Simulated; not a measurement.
Molecular dynamics, with input and output: CH$_{6}$OSSi (part 1 of 2)

CH$_{6}$OSSi, SMILES O[SiH2]CS, computed with UKS BLYP/6-31G*.

The geometry comes from this level: PBE0-D4/def2-TZVP. Figures and captions count atoms from 1; the log counts them from 0 in places.

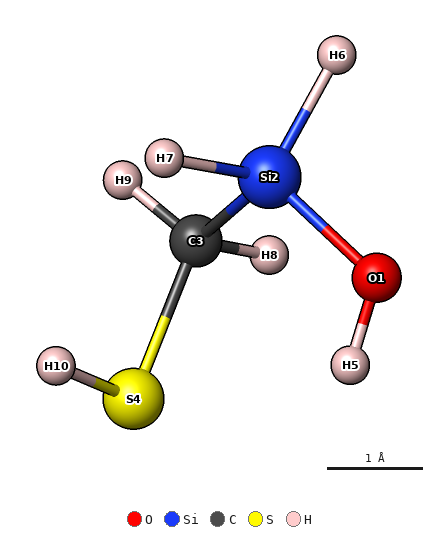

**Figure 1.** The input geometry (ball-and-stick view, seen at a tilt; atoms are numbered from 1 in the order of the input).

## Input file
```yaml
crystal:
  periodic: [false, false, false]
  atoms:
    - {symbol: O, position_ang: [-1.785029, 0.553125, -0.514599]}
    - {symbol: Si, position_ang: [-0.488246, 0.755297, 0.474239]}
    - {symbol: C, position_ang: [0.558151, -0.801355, 0.463128]}
    - {symbol: S, position_ang: [1.000242, -1.196509, -1.255805]}
    - {symbol: H, position_ang: [-1.577377, 0.137043, -1.356555]}
    - {symbol: H, position_ang: [-1.030275, 1.059147, 1.821417]}
    - {symbol: H, position_ang: [0.392374, 1.870230, 0.021397]}
    - {symbol: H, position_ang: [-0.037628, -1.651285, 0.806188]}
    - {symbol: H, position_ang: [1.450936, -0.748013, 1.089056]}
    - {symbol: H, position_ang: [1.599852, -0.028881, -1.545564]}
basis:
  gaussian: {orbitals: "6-31G*"}
magnetization: {spin_polarized: true, initial_magnetization: 0}
hamiltonian: {xc: {name: BLYP}}
md: {timestep: 1 fs, n_steps: 30, ensemble: nvt_nose_hoover, temperature: 1500, initial_velocities: maxwell_boltzmann, seed: 917}
```

Hardware: 2 threads of AMD EPYC, 23 GiB of memory available, shared host.

Command:
```bash
dft run in.yaml --threads 2 --pin off --events-out ev --progress --plain --max-ram 4352MiB
```

## Output
```
Functional definition: BLYP
  name "BLYP"
  cite "Becke, Phys. Rev. A 38, 3098 (1988) doi:10.1103/PhysRevA.38.3098"
  cite "Lee, Yang & Parr, Phys. Rev. B 37, 785 (1988) doi:10.1103/PhysRevB.37.785"
  parameter beta = 0.0042
  parameter a = 0.04918
  parameter b = 0.132
  parameter c = 0.2533
  parameter d = 0.349
  exchange = b88_x(beta = beta)
  correlation = lyp_c(a = a, b = b, c = c, d = d)
990 factors; their error is unknown
mean field evaluation 1: about -21883.3254 eV, gradient 5.0e1 eV
mean field evaluation 2: about -21853.6382 eV, gradient 9.6e1 eV
mean field evaluation 4: about -21892.8412 eV, gradient 8.1e0 eV
mean field evaluation 8: about -21893.1390 eV, gradient 1.2e-1 eV
mean field evaluation 16: about -21893.0673 eV, gradient 1.3e-4 eV
mean field -21893.06732584 eV, -804.5553845705 hartree, gradient 2.8e-5 eV, S^2 0.000000; 0 other end points of the search recorded, 0 dependent functions left out
the calculation of the forces begins
reference -21893.06764527 eV, -804.5553963094 hartree; 25, 25 occupied and 55, 55 virtual orbitals, 990 factors
md step     0: t =     0.00 fs  T =  1500.0 K  F+E_penalty+E_count = -21893.06732584 eV  E_kin = 1.551120 eV  conserved = -21891.51620585 eV  (29 SCF iters)
these checks for a lower state are left out or cut short: starts, cluster_reference, orbital_swaps, neighbouring_geometries, increment
990 factors; their error is unknown
mean field -21892.99438094 eV, -804.5527038948 hartree, gradient 2.2e-5 eV, S^2 0.000000; 0 other end points of the search recorded, 0 dependent functions left out
the calculation of the forces begins
reference -21892.99470062 eV, -804.5527156429 hartree; 25, 25 occupied and 55, 55 virtual orbitals, 990 factors
md step     1: t =     1.00 fs  T =  1435.1 K  F+E_penalty+E_count = -21892.99438094 eV  E_kin = 1.483971 eV  conserved = -21891.51041200 eV  (29 SCF iters)
[... from here on the SCF iterations and repeated set-up lines of each step are left out, up to the last step ...]
md step     2: t =     2.00 fs  T =  1219.6 K  F+E_penalty+E_count = -21892.75690513 eV  E_kin = 1.261212 eV  conserved = -21891.49571063 eV  (29 SCF iters)
md step     3: t =     3.00 fs  T =  1039.7 K  F+E_penalty+E_count = -21892.56682644 eV  E_kin = 1.075173 eV  conserved = -21891.49172785 eV  (30 SCF iters)
md step     4: t =     4.00 fs  T =   965.2 K  F+E_penalty+E_count = -21892.49390242 eV  E_kin = 0.998136 eV  conserved = -21891.49595244 eV  (30 SCF iters)
md step     5: t =     5.00 fs  T =   946.0 K  F+E_penalty+E_count = -21892.47775912 eV  E_kin = 0.978278 eV  conserved = -21891.49984343 eV  (30 SCF iters)
md step     6: t =     6.00 fs  T =   916.6 K  F+E_penalty+E_count = -21892.44955413 eV  E_kin = 0.947858 eV  conserved = -21891.50230202 eV  (31 SCF iters)
md step     7: t =     7.00 fs  T =   849.4 K  F+E_penalty+E_count = -21892.37563326 eV  E_kin = 0.878384 eV  conserved = -21891.49815786 eV  (30 SCF iters)
md step     8: t =     8.00 fs  T =   803.5 K  F+E_penalty+E_count = -21892.32178401 eV  E_kin = 0.830866 eV  conserved = -21891.49218391 eV  (30 SCF iters)
md step     9: t =     9.00 fs  T =   843.9 K  F+E_penalty+E_count = -21892.36907458 eV  E_kin = 0.872688 eV  conserved = -21891.49808786 eV  (30 SCF iters)
md step    10: t =    10.00 fs  T =   908.2 K  F+E_penalty+E_count = -21892.44338074 eV  E_kin = 0.939148 eV  conserved = -21891.50647633 eV  (30 SCF iters)
md step    11: t =    11.00 fs  T =   886.6 K  F+E_penalty+E_count = -21892.42234326 eV  E_kin = 0.916852 eV  conserved = -21891.50836406 eV  (30 SCF iters)
md step    12: t =    12.00 fs  T =   768.9 K  F+E_penalty+E_count = -21892.28930515 eV  E_kin = 0.795133 eV  conserved = -21891.49769720 eV  (30 SCF iters)
md step    13: t =    13.00 fs  T =   695.6 K  F+E_penalty+E_count = -21892.20260061 eV  E_kin = 0.719296 eV  conserved = -21891.48748063 eV  (29 SCF iters)
md step    14: t =    14.00 fs  T =   782.6 K  F+E_penalty+E_count = -21892.30044766 eV  E_kin = 0.809301 eV  conserved = -21891.49606225 eV  (31 SCF iters)
md step    15: t =    15.00 fs  T =   925.6 K  F+E_penalty+E_count = -21892.46149717 eV  E_kin = 0.957170 eV  conserved = -21891.51018250 eV  (31 SCF iters)
md step    16: t =    16.00 fs  T =   945.9 K  F+E_penalty+E_count = -21892.48032459 eV  E_kin = 0.978110 eV  conserved = -21891.50917645 eV  (31 SCF iters)
md step    17: t =    17.00 fs  T =   846.6 K  F+E_penalty+E_count = -21892.36406879 eV  E_kin = 0.875422 eV  conserved = -21891.49673873 eV  (32 SCF iters)
md step    18: t =    18.00 fs  T =   756.6 K  F+E_penalty+E_count = -21892.27105019 eV  E_kin = 0.782424 eV  conserved = -21891.49780303 eV  (32 SCF iters)
md step    19: t =    19.00 fs  T =   682.2 K  F+E_penalty+E_count = -21892.19696048 eV  E_kin = 0.705464 eV  conserved = -21891.50172157 eV  (31 SCF iters)
md step    20: t =    20.00 fs  T =   584.9 K  F+E_penalty+E_count = -21892.08944835 eV  E_kin = 0.604803 eV  conserved = -21891.49586695 eV  (31 SCF iters)
md step    21: t =    21.00 fs  T =   519.1 K  F+E_penalty+E_count = -21892.01816571 eV  E_kin = 0.536757 eV  conserved = -21891.49356937 eV  (30 SCF iters)
md step    22: t =    22.00 fs  T =   516.3 K  F+E_penalty+E_count = -21892.01833703 eV  E_kin = 0.533920 eV  conserved = -21891.49753121 eV  (32 SCF iters)
md step    23: t =    23.00 fs  T =   544.9 K  F+E_penalty+E_count = -21892.04684925 eV  E_kin = 0.563420 eV  conserved = -21891.49759475 eV  (32 SCF iters)
md step    24: t =    24.00 fs  T =   596.2 K  F+E_penalty+E_count = -21892.09992127 eV  E_kin = 0.616568 eV  conserved = -21891.49872738 eV  (33 SCF iters)
md step    25: t =    25.00 fs  T =   643.3 K  F+E_penalty+E_count = -21892.15406230 eV  E_kin = 0.665200 eV  conserved = -21891.50562881 eV  (33 SCF iters)
md step    26: t =    26.00 fs  T =   632.3 K  F+E_penalty+E_count = -21892.13597462 eV  E_kin = 0.653811 eV  conserved = -21891.50044226 eV  (32 SCF iters)
md step    27: t =    27.00 fs  T =   608.9 K  F+E_penalty+E_count = -21892.10808062 eV  E_kin = 0.629678 eV  conserved = -21891.49822987 eV  (32 SCF iters)
md step    28: t =    28.00 fs  T =   609.3 K  F+E_penalty+E_count = -21892.10687448 eV  E_kin = 0.630035 eV  conserved = -21891.49826572 eV  (31 SCF iters)
md step    29: t =    29.00 fs  T =   638.3 K  F+E_penalty+E_count = -21892.13169665 eV  E_kin = 0.660061 eV  conserved = -21891.49478070 eV  (31 SCF iters)
these checks for a lower state are left out or cut short: starts, cluster_reference, orbital_swaps, neighbouring_geometries, increment
990 factors; their error is unknown
mean field -21892.22211024 eV, -804.5243234703 hartree, gradient 2.7e-5 eV, S^2 0.000000; 0 other end points of the search recorded, 0 dependent functions left out
the calculation of the forces begins
reference -21892.22244031 eV, -804.5243356002 hartree; 25, 25 occupied and 55, 55 virtual orbitals, 990 factors
990 factors; their error is unknown
mean field evaluation 256: about -21892.2940 eV, gradient 2.6e-1 eV
mean field -21892.22211024 eV, -804.5243234703 hartree, gradient 2.7e-5 eV, S^2 0.000000; 1 other end points of the search recorded, 0 dependent functions left out
the calculation of the forces begins
reference -21892.22244031 eV, -804.5243356002 hartree; 25, 25 occupied and 55, 55 virtual orbitals, 990 factors
md step    30: t =    30.00 fs  T =   727.0 K  F+E_penalty+E_count = -21892.22211024 eV  E_kin = 0.751730 eV  conserved = -21891.49549284 eV  (30 SCF iters)
```

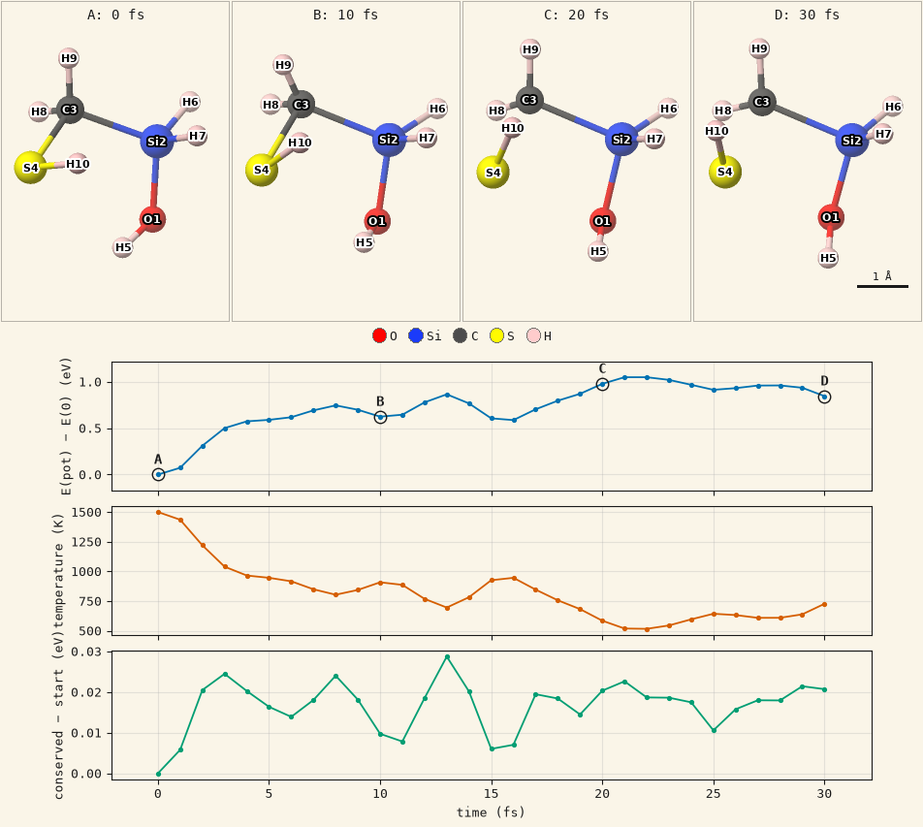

**Figure 2.** Frames of the molecular dynamics (ball-and-stick, seen at a tilt) above the curves, on which the letters mark them. The trajectory kept here has 31 frames over 30 fs. The temperature starts at 1500 K, ranges from 516 to 1500 K and averages 674 K over the second half. The potential energy ends 0.845 eV above its first value. The conserved quantity stays within 0.029 eV. After an unweighted best fit of the last frame on the first, the root-mean-square displacement is 0.36 Å, and H10 has moved furthest (0.82 Å).

```
Total energy: -21892.22244031 eV, -804.5243356002 hartree
Atom 0 at    -1.653839     0.328441    -0.559116 Å, force    -1.044428     0.623839    -2.385600 eV/Å
Atom 1 at    -0.471934     0.837594     0.492947 Å, force    -0.396653    -2.824971     0.338136 eV/Å
Atom 2 at     0.518228    -0.831993     0.672643 Å, force    -1.811524    -1.455862    -1.019728 eV/Å
Atom 3 at     0.919877    -1.120720    -1.338383 Å, force     0.464042     0.084505     1.552640 eV/Å
Atom 4 at    -1.609007     0.469370    -1.580933 Å, force     0.204911    -0.164396     2.384741 eV/Å
Atom 5 at    -1.068423     1.292911     1.765251 Å, force    -0.275512     0.104425     0.245248 eV/Å
Atom 6 at     0.445621     1.774949     0.008278 Å, force     1.255356     1.570745    -0.698499 eV/Å
Atom 7 at    -0.091920    -1.832792     0.877714 Å, force     0.804801     2.137109    -0.285904 eV/Å
Atom 8 at     1.326977    -0.841028     1.393633 Å, force     1.038606    -0.064279    -0.224156 eV/Å
Atom 9 at     2.289674    -0.997382    -1.312744 Å, force    -0.239599    -0.011115     0.093121 eV/Å
Dipole moment:     0.227539     0.200721     0.079022 e Å
```

## Trajectory as extended XYZ (Å, eV, eV/Å), 31 frames, from step=0 to step=30
```
10
Properties=species:S:1:pos:R:3:forces:R:3 step=0 time_fs=0.0 energy=-21893.06733 temperature=1500.0
O    -1.7850    0.5531   -0.5146   -1.0906   0.2647   0.1902
Si   -0.4882    0.7553    0.4742    0.3339   0.4117   0.4809
C     0.5582   -0.8014    0.4631   -0.0115   0.0645   0.4961
S     1.0002   -1.1965   -1.2558    0.0572  -0.7498  -0.8372
H    -1.5774    0.1370   -1.3566    0.1892  -0.3797  -0.7732
H    -1.0303    1.0591    1.8214   -0.0685   0.0492   0.1837
H     0.3924    1.8702    0.0214    0.1885   0.1723  -0.0036
H    -0.0376   -1.6513    0.8062   -0.1423  -0.2523   0.1355
H     1.4509   -0.7480    1.0891    0.2833  -0.0152   0.2504
H     1.5999   -0.0289   -1.5456    0.2608   0.4347  -0.1228
10
Properties=species:S:1:pos:R:3:forces:R:3 step=1 time_fs=1.0 energy=-21892.99438 temperature=1435.1
O    -1.7853    0.5437   -0.5150   -0.5463  -0.5151  -1.4271
Si   -0.4877    0.7560    0.4770    0.8575   1.2947   0.1072
C     0.5469   -0.8024    0.4788    1.9070   0.9110   0.1318
S     0.9984   -1.1942   -1.2614   -0.2474  -0.7942  -0.6697
H    -1.5287    0.1533   -1.4058   -0.2602   0.3739   0.9217
H    -1.0362    1.1042    1.8064   -0.1000   0.0006   0.2489
H     0.4221    1.9207   -0.0043   -0.3380  -0.5788   0.2692
H    -0.0169   -1.6199    0.8297   -0.9875  -1.4311   0.4985
H     1.5066   -0.8067    1.0547   -0.5867   0.2459   0.0115
H     1.6333   -0.0423   -1.5230    0.3017   0.4932  -0.0919
10
Properties=species:S:1:pos:R:3:forces:R:3 step=2 time_fs=2.0 energy=-21892.75690 temperature=1219.6
O    -1.7860    0.5339   -0.5163   -0.0324  -0.8566  -2.3909
Si   -0.4869    0.7571    0.4797    1.1197   1.9258  -0.1478
C     0.5372   -0.8027    0.4945    3.3901   1.2988  -0.2005
S     0.9965   -1.1922   -1.2672   -0.4317  -0.6702  -0.5552
H    -1.4825    0.1731   -1.4463   -0.6421   0.7036   1.9779
H    -1.0431    1.1492    1.7938   -0.0999  -0.0618   0.2553
H     0.4485    1.9656   -0.0274   -0.6812  -1.0892   0.4536
H    -0.0056   -1.6022    0.8580   -1.5102  -2.1698   0.7325
H     1.5567   -0.8630    1.0205   -1.3623   0.5371  -0.0944
H     1.6697   -0.0509   -1.5012    0.2501   0.3824  -0.0305
10
Properties=species:S:1:pos:R:3:forces:R:3 step=3 time_fs=3.0 energy=-21892.56683 temperature=1039.7
O    -1.7866    0.5236   -0.5190    0.3798  -0.8656  -2.6786
Si   -0.4857    0.7589    0.4824    1.1625   2.3404  -0.2863
C     0.5302   -0.8020    0.5101    3.8685   0.7137  -0.2380
S     0.9945   -1.1903   -1.2731   -0.4884  -0.4159  -0.4736
H    -1.4425    0.1997   -1.4678   -0.8873   0.7124   2.3574
H    -1.0510    1.1937    1.7837   -0.0686  -0.1405   0.2070
H     0.4685    2.0002   -0.0462   -0.8793  -1.3991   0.5617
H    -0.0088   -1.6052    0.8934   -1.3432  -1.8980   0.5457
H     1.5937   -0.9142    0.9854   -1.8581   0.8082  -0.0318
H     1.7084   -0.0559   -1.4798    0.1141   0.1444   0.0366
10
Properties=species:S:1:pos:R:3:forces:R:3 step=4 time_fs=4.0 energy=-21892.49390 temperature=965.2
O    -1.7870    0.5128   -0.5233    0.6548  -0.6644  -2.3910
Si   -0.4841    0.7615    0.4850    1.0527   2.5756  -0.3293
C     0.5263   -0.8007    0.5255    3.4696  -0.5465  -0.0050
S     0.9923   -1.1886   -1.2792   -0.4490  -0.1089  -0.4001
H    -1.4110    0.2331   -1.4667   -0.9723   0.5223   2.1476
H    -1.0595    1.2368    1.7755   -0.0141  -0.2325   0.1219
H     0.4800    2.0213   -0.0596   -0.9737  -1.5599   0.6113
H    -0.0248   -1.6264    0.9339   -0.6707  -0.8600   0.0001
H     1.6130   -0.9577    0.9500   -2.0280   1.0166   0.1578
H     1.7483   -0.0595   -1.4580   -0.0694  -0.1423   0.0868
10
Properties=species:S:1:pos:R:3:forces:R:3 step=5 time_fs=5.0 energy=-21892.47776 temperature=946.0
O    -1.7871    0.5016   -0.5291    0.7082  -0.3165  -1.5003
Si   -0.4821    0.7649    0.4875    0.8509   2.6464  -0.3039
C     0.5252   -0.7999    0.5409    2.6323  -1.7379   0.2010
S     0.9900   -1.1869   -1.2854   -0.3629   0.1754  -0.3137
H    -1.3887    0.2715   -1.4451   -0.8254   0.1969   1.3143
H    -1.0681    1.2777    1.7685    0.0509  -0.3294   0.0253
H     0.4822    2.0275   -0.0672   -0.9897  -1.6051   0.6141
H    -0.0473   -1.6559    0.9744    0.0434   0.2424  -0.5809
H     1.6128   -0.9914    0.9161   -1.8526   1.1310   0.4351
H     1.7875   -0.0645   -1.4354   -0.2550  -0.4033   0.1091
10
Properties=species:S:1:pos:R:3:forces:R:3 step=6 time_fs=6.0 energy=-21892.44955 temperature=916.6
O    -1.7867    0.4902   -0.5357    0.4210   0.1128   0.0556
Si   -0.4799    0.7693    0.4899    0.5976   2.5488  -0.2362
C     0.5262   -0.8004    0.5565    1.5489  -2.4327   0.1782
S     0.9876   -1.1852   -1.2917   -0.2748   0.3887  -0.2018
H    -1.3744    0.3118   -1.4109   -0.3407  -0.1985  -0.2014
H    -1.0763    1.3155    1.7617    0.1125  -0.4203  -0.0581
H     0.4749    2.0183   -0.0689   -0.9326  -1.5429   0.5720
H    -0.0693   -1.6830    1.0094    0.5492   1.0139  -0.9924
H     1.5949   -1.0143    0.8864   -1.2761   1.1202   0.7809
H     1.8242   -0.0733   -1.4117   -0.4049  -0.5901   0.1033
10
Properties=species:S:1:pos:R:3:forces:R:3 step=7 time_fs=7.0 energy=-21892.37563 temperature=849.4
O    -1.7860    0.4789   -0.5424   -0.1356   0.4646   1.9051
Si   -0.4774    0.7746    0.4922    0.3058   2.2633  -0.1473
C     0.5284   -0.8029    0.5722    0.1946  -2.5668  -0.1043
S     0.9851   -1.1833   -1.2981   -0.2154   0.5105  -0.0569
H    -1.3633    0.3502   -1.3787    0.3949  -0.5049  -2.0140
H    -1.0834    1.3492    1.7544    0.1591  -0.4947  -0.1094
H     0.4587    1.9944   -0.0651   -0.7866  -1.3551   0.4760
H    -0.0861   -1.7005    1.0349    0.8204   1.4060  -1.2026
H     1.5648   -1.0265    0.8641   -0.2429   0.9585   1.1777
H     1.8571   -0.0878   -1.3871   -0.4943  -0.6813   0.0756
10
Properties=species:S:1:pos:R:3:forces:R:3 step=8 time_fs=8.0 energy=-21892.32178 temperature=803.5
O    -1.7854    0.4679   -0.5478   -0.3857   0.5550   2.8216
Si   -0.4749    0.7806    0.4945   -0.0459   1.7584  -0.0470
C     0.5308   -0.8075    0.5878   -1.3204  -2.2369  -0.5784
S     0.9825   -1.1813   -1.3045   -0.2021   0.5371   0.1246
H    -1.3485    0.3837   -1.3657    0.7886  -0.5400  -2.8768
H    -1.0889    1.3782    1.7461    0.1830  -0.5443  -0.1170
H     0.4350    1.9574   -0.0567   -0.5156  -0.9996   0.3066
H    -0.0950   -1.7045    1.0489    0.8899   1.4703  -1.2367
H     1.5324   -1.0295    0.8531    1.1166   0.6732   1.5690
H     1.8852   -0.1088   -1.3617   -0.5084  -0.6733   0.0343
10
Properties=species:S:1:pos:R:3:forces:R:3 step=9 time_fs=9.0 energy=-21892.36907 temperature=843.9
O    -1.7851    0.4571   -0.5516    0.1728   0.4745   2.0033
Si   -0.4723    0.7872    0.4967   -0.5083   1.0005   0.0749
C     0.5322   -0.8138    0.6029   -2.4013  -1.6220  -1.0990
S     0.9799   -1.1792   -1.3109   -0.2445   0.4744   0.3397
H    -1.3260    0.4121   -1.3802    0.3312  -0.3983  -1.9735
H    -1.0927    1.4020    1.7366    0.1810  -0.5628  -0.0784
H     0.4063    1.9109   -0.0454   -0.0737  -0.4252   0.0365
H    -0.0954   -1.6944    1.0511    0.7612   1.2218  -1.1058
H     1.5106   -1.0261    0.8571    2.2213   0.4101   1.8150
H     1.9085   -0.1363   -1.3360   -0.4397  -0.5730  -0.0128
```

The run behind this (10 atoms in its input) took 57 s of wall time on 2 threads of AMD EPYC 7B13. The machine was shared, so the time is rough. The program was a development build.
